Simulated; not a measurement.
## BAsH$_{4}$: single-point calculation

The run: single-point calculation of BAsH$_{4}$. Method and program: RKS PBE-D4/def2-TZVPP.

The geometry comes from this level: PBE0-D4/def2-TZVP.

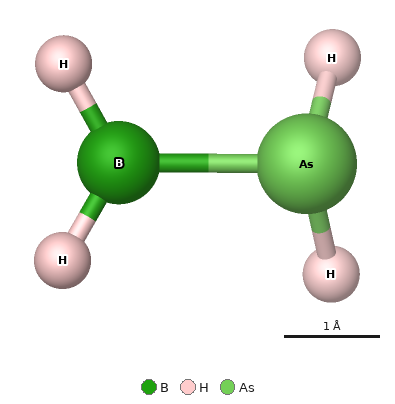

Figure 1. The structure (ball-and-stick view, seen at a tilt). Bond lengths as drawn: As–B 1.98 Å, As–H 1.51 Å and B–H 1.19 Å.

**Input**
```yaml
crystal:
  periodic: [false, false, false]
  atoms:
    - {symbol: B, position_ang: [-0.665736, 1.843952, -0.462213]}
    - {symbol: H, position_ang: [-0.019349, 2.669428, 0.106885]}
    - {symbol: H, position_ang: [-1.642924, 1.384958, 0.045253]}
    - {symbol: As, position_ang: [-0.269965, 1.435349, -2.357973]}
    - {symbol: H, position_ang: [-0.549302, -0.050221, -2.384918]}
    - {symbol: H, position_ang: [1.239385, 1.359622, -2.315519]}
basis:
  gaussian: {orbitals: def2-TZVPP}
hamiltonian: {xc: pbe, dispersion: d4}
```

Launched with:
```bash
dft run in.yaml --threads 8 --pin off --events-out ev --progress --plain --max-ram 19148MiB
```

**Log**
```
Functional definition: PBE
  name "PBE"
  cite "Perdew, Burke & Ernzerhof, Phys. Rev. Lett. 77, 3865 (1996) doi:10.1103/PhysRevLett.77.3865"
  parent pbe
  parameter kappa = 0.804
  parameter beta = 0.06672455060314922
  exchange = pbe_x(kappa = kappa, mu = beta*pi^2/3)
  correlation = pbe_c(beta = beta)
778 factors; their error is unknown
mean field evaluation 1: about -61567.6855 eV, gradient 3.6e1 eV
mean field evaluation 2: about -61563.0184 eV, gradient 5.0e1 eV
mean field evaluation 4: about -61571.4838 eV, gradient 2.5e0 eV
mean field evaluation 8: about -61571.5014 eV, gradient 2.2e-2 eV
mean field evaluation 16: about -61571.4921 eV, gradient 1.5e-5 eV
mean field -61571.49206882 eV, -2262.7105988730 hartree, gradient 1.5e-5 eV, S^2 0.000000; 0 other end points of the search recorded, 0 dependent functions left out
reference -61571.49210730 eV, -2262.7106002871 hartree; 21, 21 occupied and 114, 114 virtual orbitals, 778 factors
Total energy: -61571.57262969 eV, -2262.7135594301 hartree
```

**Key numbers**

```tsv
quantity	value
outcome	converged
total energy	−61571.5726 eV
mean-field energy	−61571.4921 eV
dispersion energy	−0.0805 eV
SCF solution under orbital rotations	stable
hardware	8 threads of Arm Neoverse V2, 23 GiB of memory available, shared host
peak memory	0.61 GiB
```
